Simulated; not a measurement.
**Run report: Cu, single-point calculation**

System: Cu (I4/mmm, 1 atom in the cell).
Method: DFT LDA, scalar-relativistic, plane waves, PAW, PAW set soft_1, no spin polarisation.

The structure derives from a Materials Project entry. Figures and captions count atoms from 1; the log counts them from 0 in places.

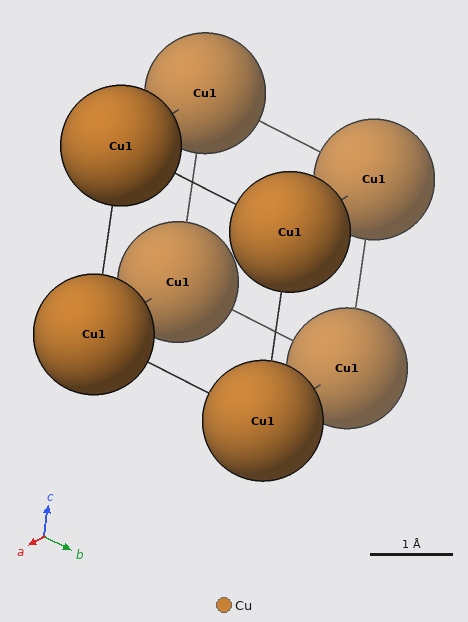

The structure as given in the input (spheres-only view of the cell of the calculation, seen slightly off an axis; atoms are numbered from 1 in the order of the input).

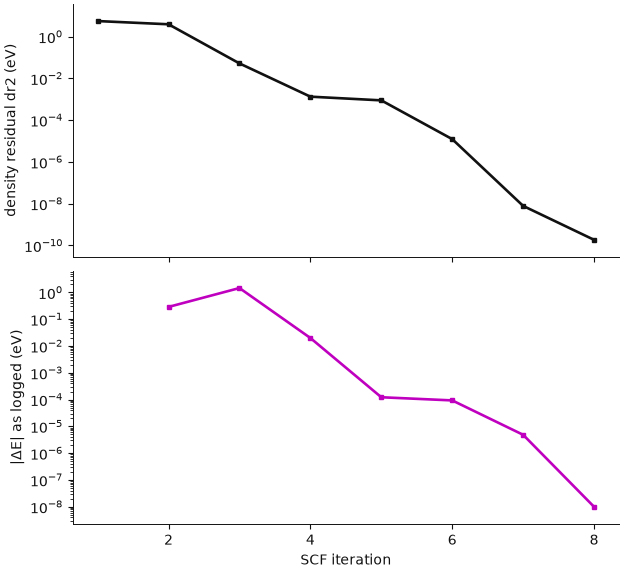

Convergence of the self-consistent field: density residual dr2 and size of the energy change against the SCF iteration. The residual falls at every step.

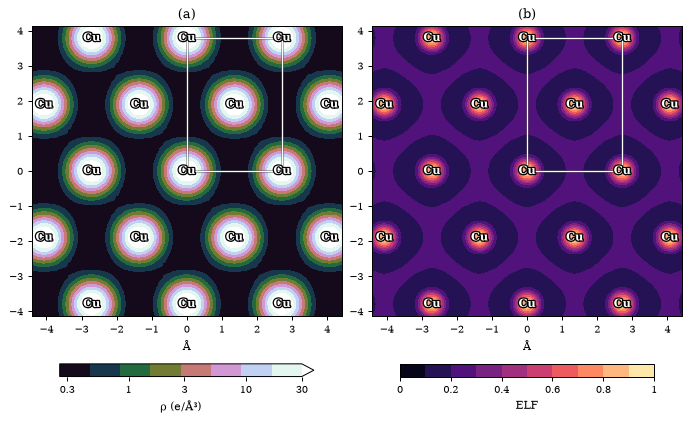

(a) valence pseudo-density; (b) electron localisation function on the (011̄) plane of the conventional cell. Atoms in the plane: Cu. Cu–Cu (2.33 Å): the density is about 0.35 e/Å³ at the midpoint; the ELF is about 0.20 at the midpoint; no shared electron pair. Away from the nuclei the density in this plane falls to 0.26 e/Å³ at its lowest. The strong features right at Cu lie inside the PAW spheres (semicore, d or f shells) and say nothing about bonding. Core electrons are frozen (PAW), so the fields are smoothed inside the atomic spheres.

The input that produced these results follows, with the program's output.

## The input
```yaml
crystal:
  lattice:
    - [-1.35605, 1.35605, 1.3243]
    - [1.35605, -1.35605, 1.3243]
    - [1.35605, 1.35605, -1.3243]
  atoms:
    - { symbol: Cu, position: [0.0, 0.0, 0.0] }
basis:
  ecutwfc: 520.0
kpoints:
  mp_grid: { grid: [22, 22, 22] }
hamiltonian:
  xc: lda
  pseudopotentials: { kind: paw, paw: { folder: soft_1 } }
scf:
  occupations: { method: gaussian, width: 0.15 }
output:
  forces: true
  stress: true
  eigenvalues: true
  write_density: true
  write_potential: true
  elf: true
  volumetric_format: npy
```

Launch command:
```bash
dft run input.yaml --threads 1 --pin off --max-ram 2048MiB --backend cpu --events-out ev --progress --plain --runs-dir out
```

## The program's output
```
Warning: [file] the record states the generating functional pbe (its physics header spells it `PBE`), which answers neither for hamiltonian.xc's functional nor for the lda family's — results may be inconsistent (PPs are generated against a specific XC)
Engine: dft, x86_64-unknown-linux-gnu
Pseudopotentials: kind: paw
Pseudopotential: Cu, paw, valence charge 19, recommended cutoff 420 eV (normal), [file]
Functional definition: SPW92
  exchange = slater_x
  correlation = pw_c
Crystal: 1 atoms, lattice volume = 9.741 Å³
Basis set: ecut = 520 eV, 249 PW (Γ)
Bands: 14, of which v1, the nominal top of the filled ones, is band 10 counted from 1 (9 counted from 0)
Symmetry: 16 space group operations
Space group: I4/mmm (ITA 139), of the structure as read, at distance tolerance 2.1e-5 Å
k-points: 834 of 10648
Non-local potential: Cu, projectors of the file, l = 0: 3, l = 1: 2, l = 2: 3, l = 3: 1
PAW form: soft (Blöchl's): semilocal exchange-correlation on the pseudo side does not see the compensation charge
PAW frozen core: Cu, regenerated for the run's functional, and the local potential with it (the file was generated under x = pbe(κ = 0.804, μ = 0.2195149727645171), c = pbe(β = 0.06672455060314922))
PAW one-centre angular grid: Cu, 590 points (default); XC on 64 Gauss nodes
Initial density: superposition of atomic densities (chi_scale 0.1, normalization cell)
Initial wavefunctions: pseudopotential atomic-orbital guess
Functional: x = slater, c = lda
SCF iter   1: F=—  HF=-6556.778216 eV  |F-HF|=—  |Δ(HF+E_count)|=         —  Δρ=3.18e-1  dr2=5.55e0  ethr=3.10e-3  ⟨swp⟩=5.1  Hψ=62091  notcnv=0
preconditioner: auto → none  [metal: Δε(μ)=0.009 eV  Ē_g=18.367 eV  σ=0.150 eV  W_gap=0.03  n_scr=0 (ndim 8)  ℏωp=39.5 eV  f_vac=0.000  D(μ)=0.35/eV (n_scr^D=0)]
SCF iter   2: F=—  HF=-6557.065969 eV  |F-HF|=—  |Δ(HF+E_count)|=   2.88e-1  Δρ=2.87e-1  dr2=3.89e0  ethr=3.10e-3  ⟨swp⟩=4.0  Hψ=34063  notcnv=0  defer=369
SCF iter   3: F=—  HF=-6555.610802 eV  |F-HF|=—  |Δ(HF+E_count)|=    1.46e0  Δρ=2.68e-2  dr2=5.20e-2  ethr=3.10e-3  ⟨swp⟩=2.3  Hψ=29261  notcnv=0  defer=355
SCF iter   4: F=—  HF=-6555.590932 eV  |F-HF|=—  |Δ(HF+E_count)|=   1.99e-2  Δρ=4.41e-3  dr2=1.33e-3  ethr=2.74e-4  ⟨swp⟩=1.2  Hψ=17514  notcnv=0  defer=326
SCF iter   5: F=—  HF=-6555.591053 eV  |F-HF|=—  |Δ(HF+E_count)|=   1.22e-4  Δρ=4.32e-3  dr2=8.84e-4  ethr=6.98e-6  ⟨swp⟩=2.0  Hψ=17268  notcnv=0  defer=326
SCF iter   6: F=—  HF=-6555.590960 eV  |F-HF|=—  |Δ(HF+E_count)|=   9.30e-5  Δρ=4.79e-4  dr2=1.23e-5  ethr=4.66e-6  ⟨swp⟩=1.0  Hψ=11352  notcnv=0  defer=326
SCF iter   7: F=—  HF=-6555.590956 eV  |F-HF|=—  |Δ(HF+E_count)|=   4.83e-6  Δρ=1.41e-5  dr2=7.79e-9  ethr=5.26e-10  ⟨swp⟩=8.5  Hψ=81339  notcnv=0
SCF iter   8: F=-6555.590956 eV  HF=-6555.590956 eV  |F-HF|=3.17e-10  |Δ(HF+E_count)|=   9.88e-9  Δρ=1.92e-6  dr2=1.85e-10  ethr=4.10e-11  ⟨swp⟩=7.9  Hψ=61237  notcnv=0
SCF 1 converged in 8 iterations: F = -6555.590956 eV  dr2 = 1.85e-10
  greatest PAW one-centre occupation: 1.000 electrons in one spin orbital (limit 2), on the Cu atom at site 0 (counted from 0), in its partial waves of l = 0
SCF converged after 8 iterations
Free energy (F): -6555.590956 eV
Harris-Foulkes:  -6555.590956 eV  (|F-HF|=3.17e-10)
Internal energy: -6555.587285 eV  (E = F + TS)
E sigma→0 (E₀):  -6555.589121 eV
Entropy (-TS):   -0.003670 eV (-3.670 meV/atom)
Fermi energy:    20.432966 eV
--- Per-component energies (eV) ---
  E_band       = -298.430547
  E_kinetic    = 266.905389
  E_local      = -4144.595123  (includes V_loc(G=0)·N_el)
  E_nonlocal   = 892.894965
  E_hartree    = 1760.311778
  E_xc         = -70.794532
  E_vxc        = -91.799129  (∫ρ·V_xc dr)
  E_paw        = -1745.495437  (= ΣΔE_a)
  E_vpaw       = -742.459400  (= ΣTr[D̂ρ^β])
  E_aug_tail   = 0.000315  (compensation charges beyond the density's cutoff)
  E_ewald      = -3515.264301
  E_core_change = 0.449661  (= ΣΔE_core)
  E_smearing   = -0.003670  (= −TS)
  E_closure    = 0.000000  (closes the sum)
  Σ components = -6555.590956   (vs F -6555.590956, Δ=0.00e0)
--- Forces (eV/Å), atoms counted from 1 ---
  atom   1  Cu     0.00000000    -0.00000000    -0.00000000
  max |Σ_I F_I| component: 9.86e-32 eV/Å
--- Stress (GPa, compression-positive) ---
       28.403421       0.000000       0.000000
        0.000000      28.403421      -0.000000
        0.000000       0.000000      28.231893
  P = ⅓ Tr σ = 28.3462 GPa (283.462 kbar)
--- Band table (eV; the first three rows and the last of 834) ---
  k-point 0: bands = ["-91.9068", "-49.5932", "-49.5907", "-49.5907", "9.4038", "16.4739", "16.5994", "16.5994", "17.8653", "18.0003", "47.2090", "47.2090", "47.8379", "52.0208"]
  k-point 1: bands = ["-91.9060", "-49.5955", "-49.5948", "-49.5906", "9.4940", "16.4743", "16.5801", "16.6401", "17.8441", "18.0001", "46.2734", "47.0964", "47.6759", "51.2653"]
  k-point 2: bands = ["-91.9038", "-49.6095", "-49.5995", "-49.5904", "9.7623", "16.4723", "16.5239", "16.7601", "17.7877", "17.9998", "44.1853", "46.6264", "47.2746", "50.1624"]
  k-point 833: bands = ["-91.8386", "-49.7686", "-49.7686", "-49.7600", "14.4491", "14.4835", "18.6897", "18.6897", "18.7220", "29.0509", "29.0509", "30.0687", "35.3939", "35.8705"]
```

## Summary

```json
{"quantity": "outcome", "value": "converged"}
{"quantity": "space group (tolerance 0.01 Å)", "value": "I4/mmm (139)"}
{"quantity": "electrons treated", "value": "19"}
{"quantity": "free energy", "value": "−6555.5910 eV"}
{"quantity": "Fermi energy", "value": "20.433 eV"}
{"quantity": "gap on the k-point mesh", "value": "none (metallic)"}
{"quantity": "pressure", "value": "28.35 GPa"}
{"quantity": "largest force (length of the vector)", "value": "under 0.001 eV/Å"}
{"quantity": "hardware", "value": "1 thread of AMD EPYC (Zen 5), 32 GiB of memory available, shared host"}
{"quantity": "wall time", "value": "4.7 s"}
{"quantity": "peak memory", "value": "0.46 GiB"}
```

## Notes

The program warns: the PAW datasets were made with another functional. The cell is under a pressure of 28 GPa at this level, so it is not at its equilibrium volume.
